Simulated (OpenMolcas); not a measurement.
# Multiconfigurational calculation, with input and output: Os²⁺

System: Os²⁺.
Method: state-averaged SS-CASPT2, IPEA shift 0.25, imaginary shift 0.1 hartree, closed shells 4f 5s 5p correlated, active space 6 electrons in the shell 5d, basis ANO-R2, X2C scalar Hamiltonian, spin-orbit coupling by RASSI with atomic mean-field integrals (OpenMolcas).

## Summary

| quantity | value |
| --- | --- |
| outcome | converged; degenerate states are split by up to 444 cm⁻¹ |
| lowest level | 5d⁶ ⁵D₄ |
| first excited level | 5d⁶ ⁵D₃, 4,605 cm⁻¹ |
| energy of the lowest spin-free term | −17249.99762 hartree |
| energy of the lowest spin-orbit level | −17250.02489 hartree |
| CASPT2 correlation energy | −0.6136 hartree |
| largest spread among components of a term | 443.8 cm⁻¹ |
| lowest reference weight | 0.887 |
| hardware | 1 CPU thread, shared host |
| wall time | 65 s |

## Remarks

The components of ¹G, which symmetry makes degenerate, are split by 444 cm⁻¹ in CASPT2, and those of 9 more by over 50 cm⁻¹. This is an artefact; the levels of such states rest on averages and are uncertain by about as much. The run is of multi-state type; this report uses its single-state energies. To bear in mind: only configurations of the active space are included.

## Input
```
&GATEWAY
Coord
1

Os 0.0 0.0 0.0
Basis=ANO-R2
Group=XYZ
NoMove
AngMom=0.0 0.0 0.0
AMFI
&SEWARD
&RASSCF
FileOrb=start.orb
Symmetry=1
Spin=5
nActEl=6 0 0
Inactive=15 19
Ras2=5 0
CIRoot=5 5 1
SDav=5
CIMx=300
Iter=120 100
PrWF=0.3
OrbListing=Nothing
MaxOrb=0
Atom
>>> COPY $Project.JobIph JOB001
&RASSCF
FileOrb=start.orb
Symmetry=1
Spin=3
nActEl=6 0 0
Inactive=15 19
Ras2=5 0
CIRoot=45 45 1
SDav=45
CIMx=300
Iter=120 100
PrWF=0.3
OrbListing=Nothing
MaxOrb=0
Atom
>>> COPY $Project.JobIph JOB002
&RASSCF
FileOrb=start.orb
Symmetry=1
Spin=1
nActEl=6 0 0
Inactive=15 19
Ras2=5 0
CIRoot=50 50 1
SDav=50
CIMx=300
Iter=120 100
PrWF=0.3
OrbListing=Nothing
MaxOrb=0
Atom
>>> COPY $Project.JobIph JOB003
&RASSI
NrOfJobIphs=3 5 45 50
1 2 3 4 5
1 2 3 4 5 6 7 8 9 10 11 12 13 14 15 16 17 18 19 20 21 22 23 24 25 26 27
28 29 30 31 32 33 34 35 36 37 38 39 40 41 42 43 44 45
1 2 3 4 5 6 7 8 9 10 11 12 13 14 15 16 17 18 19 20 21 22 23 24 25 26 27
28 29 30 31 32 33 34 35 36 37 38 39 40 41 42 43 44 45 46 47 48 49 50
IphNames
JOB001
JOB002
JOB003
EJob
SpinOrbit
DIPRint=1.0
SOCoupling=1000.0
Subsets=2
MEES
Property=10
'ANGMOM' 1 'ANGMOM' 2 'ANGMOM' 3 'MLTPL  1' 1 'MLTPL  1' 2 'MLTPL  1' 3
'AMFI' 1 'AMFI' 2 'AMFI' 3 'MLTPL  2' 6
SOProperty=3
'ANGMOM' 1 'ANGMOM' 2 'ANGMOM' 3
>>> COPY JOB001 $Project.JobIph
&CASPT2
Multistate=5 1 2 3 4 5
Frozen=14 9
IPEA=0.25
Imaginary=0.1
MaxIter=60
WThr=0.0 0.3 0.05
PrWF=0.5
NoMix
>>> COPY JOB002 $Project.JobIph
&CASPT2
Multistate=45 1 2 3 4 5 6 7 8 9 10 11 12 13 14 15 16 17 18 19 20 21 22
23 24 25 26 27 28 29 30 31 32 33 34 35 36 37 38 39 40 41 42 43 44 45
Frozen=14 9
IPEA=0.25
Imaginary=0.1
MaxIter=60
WThr=0.0 0.3 0.05
PrWF=0.5
NoMix
>>> COPY JOB003 $Project.JobIph
&CASPT2
Multistate=50 1 2 3 4 5 6 7 8 9 10 11 12 13 14 15 16 17 18 19 20 21 22
23 24 25 26 27 28 29 30 31 32 33 34 35 36 37 38 39 40 41 42 43 44 45 46
47 48 49 50
Frozen=14 9
IPEA=0.25
Imaginary=0.1
MaxIter=60
WThr=0.0 0.3 0.05
PrWF=0.5
NoMix
```

The file start.orb holds starting orbitals from an earlier step. A driver script formed the levels outside the program, from RASSI's spin-orbit matrix and the CASPT2 energies (for multi-state variants, the effective Hamiltonian), averaged over the components of each term or state. The log and the time are those of the CASPT2 step.

## Output (extracts)
```
--- CASPT2 ---
Orbital specifications:
      -----------------------

      Symmetry species                           1   2
                                                ag  au
      Frozen orbitals                           14   9
      Inactive orbitals                          1  10
      Active orbitals                            5   0
      Secondary orbitals                        22  20
      Deleted orbitals                           0   0
      Number of basis functions                 42  39
Type of calculation                        MS-CASPT2
      Fock operator                              state-specific
      IPEA shift                                 0.25
      Real shift                                 0.00
      Imaginary shift                            0.10
      The input orbitals will be transformed to quasi-canonical
Reference energy:      -17249.3840156754
      E2 (Non-variational):      -0.6133657564
      Shift correction:          -0.0002423020
      E2 (Variational):          -0.6136080585
      Total energy:          -17249.9976237339
      Residual norm:              0.0000008851
      Reference weight:           0.91364
      Contributions to the CASPT2 correlation energy
      Active & Virtual Only:         -0.0987180991
      One Inactive Excited:          -0.2220068688
      Two Inactive Excited:          -0.2926407885
Reference energy:      -17249.3840156754
      E2 (Non-variational):      -0.6131960289
      Shift correction:          -0.0002207013
      E2 (Variational):          -0.6134167302
      Total energy:          -17249.9974324056
      Residual norm:              0.0000005594
      Reference weight:           0.91416
      Contributions to the CASPT2 correlation energy
      Active & Virtual Only:         -0.0985449846
      One Inactive Excited:          -0.2220103032
      Two Inactive Excited:          -0.2926407411
::    CASPT2 Root  1     Total energy: -17249.99762373
::    CASPT2 Root  2     Total energy: -17249.99743241
::    CASPT2 Root  3     Total energy: -17249.99763278
::    CASPT2 Root  4     Total energy: -17249.99770937
::    CASPT2 Root  5     Total energy: -17249.99770030
::    MS-CASPT2 Root  1     Total energy: -17249.99777707
::    MS-CASPT2 Root  2     Total energy: -17249.99775412
::    MS-CASPT2 Root  3     Total energy: -17249.99761062
::    MS-CASPT2 Root  4     Total energy: -17249.99754890
::    MS-CASPT2 Root  5     Total energy: -17249.99740789
--- CASPT2 ---
Orbital specifications:
      -----------------------

      Symmetry species                           1   2
                                                ag  au
      Frozen orbitals                           14   9
      Inactive orbitals                          1  10
      Active orbitals                            5   0
      Secondary orbitals                        22  20
      Deleted orbitals                           0   0
      Number of basis functions                 42  39
Type of calculation                        MS-CASPT2
      Fock operator                              state-specific
      IPEA shift                                 0.25
      Real shift                                 0.00
      Imaginary shift                            0.10
      The input orbitals will be transformed to quasi-canonical
Reference energy:      -17249.3106015690
      E2 (Non-variational):      -0.6191865783
      Shift correction:          -0.0002121649
      E2 (Variational):          -0.6193987432
      Total energy:          -17249.9300003122
      Residual norm:              0.0000000971
      Reference weight:           0.91309
      Contributions to the CASPT2 correlation energy
      Active & Virtual Only:         -0.1022834349
      One Inactive Excited:          -0.2254386576
      Two Inactive Excited:          -0.2914644858
Reference energy:      -17249.3106015690
      E2 (Non-variational):      -0.6191242568
      Shift correction:          -0.0002101698
      E2 (Variational):          -0.6193344267
      Total energy:          -17249.9299359957
      Residual norm:              0.0000000814
      Reference weight:           0.91317
      Contributions to the CASPT2 correlation energy
      Active & Virtual Only:         -0.1022554941
      One Inactive Excited:          -0.2254265585
      Two Inactive Excited:          -0.2914422042
::    CASPT2 Root  1     Total energy: -17249.93000031
::    CASPT2 Root  2     Total energy: -17249.92993600
::    CASPT2 Root  3     Total energy: -17249.92989561
::    CASPT2 Root  4     Total energy: -17249.92996534
::    CASPT2 Root  5     Total energy: -17249.93005428
::    CASPT2 Root  6     Total energy: -17249.92991005
::    CASPT2 Root  7     Total energy: -17249.92995988
::    CASPT2 Root  8     Total energy: -17249.92989444
::    CASPT2 Root  9     Total energy: -17249.92993190
::    CASPT2 Root 10     Total energy: -17249.93001330
::    CASPT2 Root 11     Total energy: -17249.93000213
::    CASPT2 Root 12     Total energy: -17249.92725817
::    CASPT2 Root 13     Total energy: -17249.92725139
::    CASPT2 Root 14     Total energy: -17249.92724987
::    CASPT2 Root 15     Total energy: -17249.92419962
::    CASPT2 Root 16     Total energy: -17249.92417652
::    CASPT2 Root 17     Total energy: -17249.92416819
::    CASPT2 Root 18     Total energy: -17249.92419793
::    CASPT2 Root 19     Total energy: -17249.92416158
::    CASPT2 Root 20     Total energy: -17249.92465573
::    CASPT2 Root 21     Total energy: -17249.92420558
::    CASPT2 Root 22     Total energy: -17249.91922849
::    CASPT2 Root 23     Total energy: -17249.91924386
::    CASPT2 Root 24     Total energy: -17249.91929836
::    CASPT2 Root 25     Total energy: -17249.91925671
::    CASPT2 Root 26     Total energy: -17249.91927869
::    CASPT2 Root 27     Total energy: -17249.91909393
::    CASPT2 Root 28     Total energy: -17249.91897603
::    CASPT2 Root 29     Total energy: -17249.91894677
::    CASPT2 Root 30     Total energy: -17249.91908669
--- CASPT2 ---
Orbital specifications:
      -----------------------

      Symmetry species                           1   2
                                                ag  au
      Frozen orbitals                           14   9
      Inactive orbitals                          1  10
      Active orbitals                            5   0
      Secondary orbitals                        22  20
      Deleted orbitals                           0   0
      Number of basis functions                 42  39
Type of calculation                        MS-CASPT2
      Fock operator                              state-specific
      IPEA shift                                 0.25
      Real shift                                 0.00
      Imaginary shift                            0.10
      The input orbitals will be transformed to quasi-canonical
Reference energy:      -17249.2740357154
      E2 (Non-variational):      -0.6228127922
      Shift correction:          -0.0002177512
      E2 (Variational):          -0.6230305434
      Total energy:          -17249.8970662588
      Residual norm:              0.0000000592
      Reference weight:           0.91189
      Contributions to the CASPT2 correlation energy
      Active & Virtual Only:         -0.1047325492
      One Inactive Excited:          -0.2272420172
      Two Inactive Excited:          -0.2908382257
Reference energy:      -17249.2740357154
      E2 (Non-variational):      -0.6227605655
      Shift correction:          -0.0002172246
      E2 (Variational):          -0.6229777901
      Total energy:          -17249.8970135054
      Residual norm:              0.0000000686
      Reference weight:           0.91191
      Contributions to the CASPT2 correlation energy
      Active & Virtual Only:         -0.1046970998
      One Inactive Excited:          -0.2272390797
      Two Inactive Excited:          -0.2908243859
::    CASPT2 Root  1     Total energy: -17249.89706626
::    CASPT2 Root  2     Total energy: -17249.89701351
::    CASPT2 Root  3     Total energy: -17249.89742007
::    CASPT2 Root  4     Total energy: -17249.89716682
::    CASPT2 Root  5     Total energy: -17249.89718792
::    CASPT2 Root  6     Total energy: -17249.89711908
::    CASPT2 Root  7     Total energy: -17249.89738661
::    CASPT2 Root  8     Total energy: -17249.89759441
::    CASPT2 Root  9     Total energy: -17249.89708596
::    CASPT2 Root 10     Total energy: -17249.89720855
::    CASPT2 Root 11     Total energy: -17249.89713434
::    CASPT2 Root 12     Total energy: -17249.89711470
::    CASPT2 Root 13     Total energy: -17249.89729290
::    CASPT2 Root 14     Total energy: -17249.89705179
::    CASPT2 Root 15     Total energy: -17249.89834726
::    CASPT2 Root 16     Total energy: -17249.89805804
::    CASPT2 Root 17     Total energy: -17249.89836632
::    CASPT2 Root 18     Total energy: -17249.89829162
::    CASPT2 Root 19     Total energy: -17249.89907372
::    CASPT2 Root 20     Total energy: -17249.89793472
::    CASPT2 Root 21     Total energy: -17249.89845637
::    CASPT2 Root 22     Total energy: -17249.89829814
::    CASPT2 Root 23     Total energy: -17249.89116016
::    CASPT2 Root 24     Total energy: -17249.87403641
::    CASPT2 Root 25     Total energy: -17249.87397115
::    CASPT2 Root 26     Total energy: -17249.87394753
::    CASPT2 Root 27     Total energy: -17249.87394899
::    CASPT2 Root 28     Total energy: -17249.87405821
::    CASPT2 Root 29     Total energy: -17249.86276857
::    CASPT2 Root 30     Total energy: -17249.86372679
```

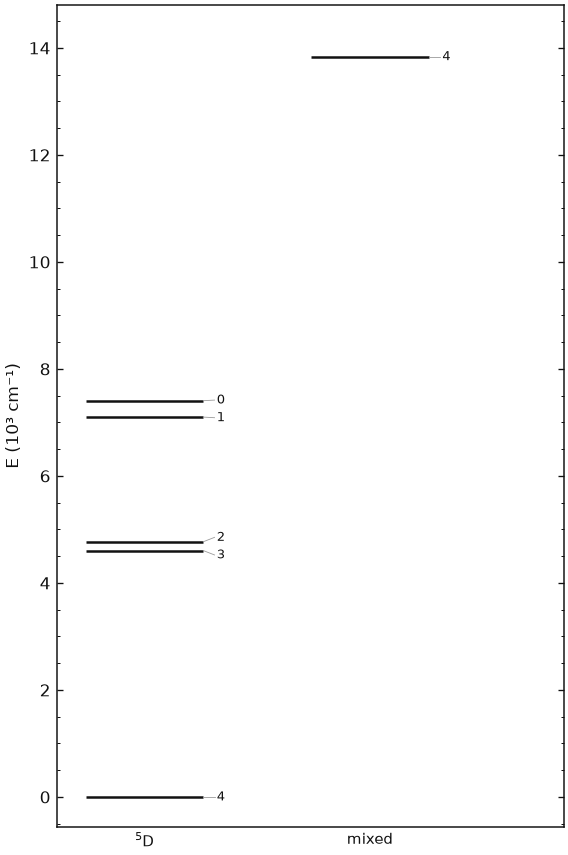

**Figure 1.** Level diagram of Os III (Os²⁺). The lowest level is 5d⁶ ⁵D₄. The first excited level, 5d⁶ ⁵D₃, lies at 4,610 cm⁻¹. The ground term spreads over 7,410 cm⁻¹ in the order J = 4, 3, 2, 1, 0, an inverted multiplet. All levels drawn have even parity, so no electric dipole line joins them. The leading LS term holds 74 % of a level on average, 86 % of the ground level. The ground level has g = 1.463. Spin-orbit coupling puts the ground level 5,980 cm⁻¹ below the lowest spin-free term.

```
Configuration                Level  E (cm⁻¹)  Landé g
          5d⁶                  ⁵D₄         0    1.463
          5d⁶                  ⁵D₃     4,605    1.479
          5d⁶                  ⁵D₂     4,770    1.465
          5d⁶                  ⁵D₁     7,100    1.476
          5d⁶                  ⁵D₀     7,406        –
          5d⁶  J = 4 (even, mixed)    13,840    1.057
```
